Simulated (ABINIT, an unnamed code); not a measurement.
# Zr (Zirconium): heat capacity C_V against temperature, fitted and tested on a withheld row

System: Zr (Zirconium), 2 Zr in the cell, space group P6_3/mmc. Cell as run: a = 3.231, b = 3.231, c = 5.182 Å, angles 90.0, 90.0, 120.0°, 2 atoms.

Method: DFT PBE, scalar-relativistic, plane waves, PseudoDojo norm-conserving pseudopotentials (ABINIT 10.8.3). Settings shared by all rows: cutoff 29 Ha, 15×15×8 k-mesh, nonlocal form Legendre, Gaussian occupations, smearing width 0.01 Ha, 3×3×2 q-mesh, DOS mesh 16×16×9. The base run prints -0.46 GPa, mostly the error of a finite basis; the relaxation, with a smoothed and higher cutoff, had brought the cell to rest. These are harmonic frequencies at zero temperature: anharmonic shifts and linewidths and thermal expansion are left out. Electron-phonon sums were run after this but are left out, since no second program bore their λ out within 30 %; a λ that a log prints is not taken as a result. The cutoff lies under the value recommended for these files.

Harmonic thermodynamic functions per atom, summed over the density of states scaled to three modes an atom; melting is ignored.

Computed values, one withheld:

| temperature (K) | heat capacity C_V (J/mol-atom/K) |
| --- | --- |
| 0 | 0.00 |
| 50 | 10.48 |
| 100 | 19.20 |
| 200 | 23.28 |
| 300 | 24.18 |
| 400 | 24.51 |
| 500 | ? |
| 600 | 24.75 |
| 700 | 24.80 |
| 800 | 24.83 |
| 900 | 24.86 |
| 1000 | 24.87 |

**Question.** What heat capacity C_V should the row at temperature = 500 K hold? Fit a suitable law to the other rows.

**Law.** At high temperature the harmonic heat capacity approaches 3R as C_V = 3R (1 − Θ²/20T² + b/T⁴), a parabola in 1/T², with Θ the second-moment Debye temperature. Only rows above 0.85 × 3R are used. In symbols, C_V = c0 + c1 w + c2 w², w = 10⁴/T², with heat capacity C_V in J/mol-atom/K.

**Fit.** Least squares on 8 rows gives c0 = 24.9425, c1 = -7.0209 and c2 = 1.4827.

| temperature (K) | w | computed | fit | computed − fit |
| --- | --- | --- | --- | --- |
| 200 | 0.25 | 23.28 | 23.280 | 0.000 |
| 300 | 0.11111 | 24.18 | 24.181 | -0.001 |
| 400 | 0.0625 | 24.51 | 24.509 | 0.001 |
| 600 | 0.027778 | 24.75 | 24.749 | 0.001 |
| 700 | 0.020408 | 24.80 | 24.800 | 0.000 |
| 800 | 0.015625 | 24.83 | 24.833 | -0.003 |
| 900 | 0.012346 | 24.86 | 24.856 | 0.004 |
| 1000 | 0.01 | 24.87 | 24.872 | -0.002 |

The intercept, 24.94, stands against 3R = 24.94 J/(mol K). From the linear term, Θ = √(−20 × 10⁴ c1 / c0) = 237 K.

**Prediction.** At temperature = 500 K, w = 0.04, so the law predicts 24.664 J/mol-atom/K. The computed value is 24.66 J/mol-atom/K, within one unit of its last digit of the prediction. The row lies between fitted rows, so this is an interpolation. The miss is of the size of the rounding of the printed values.

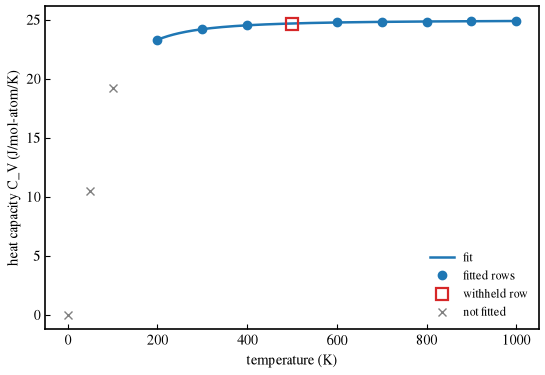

The rows, the fitted law and the withheld row.

Measured cost of this study's runs, whether or not they are used above (ABINIT, PBE, Zr, 2 atoms, k-mesh 15×15×8, cutoff 29 Ha), on shared hosts:

| run | q-mesh | hardware | wall time |
| --- | --- | --- | --- |
| single point | – | 16 MPI ranks of Arm Neoverse V1 | 16 s |
| phonons by linear response | 3×3×2 | 16 MPI ranks of Arm Neoverse V1 | 30 min |
| phonon density of states | 3×3×2 | 1 thread of Arm Neoverse V1 | 0.59 s |

Each time is that of one step. Some steps read the files of earlier runs, which need not all be listed here.

[Hosts, paths, dates, database ids (printed as entryN), source tags and the programs' standing remarks are cut or masked in the printed files.]
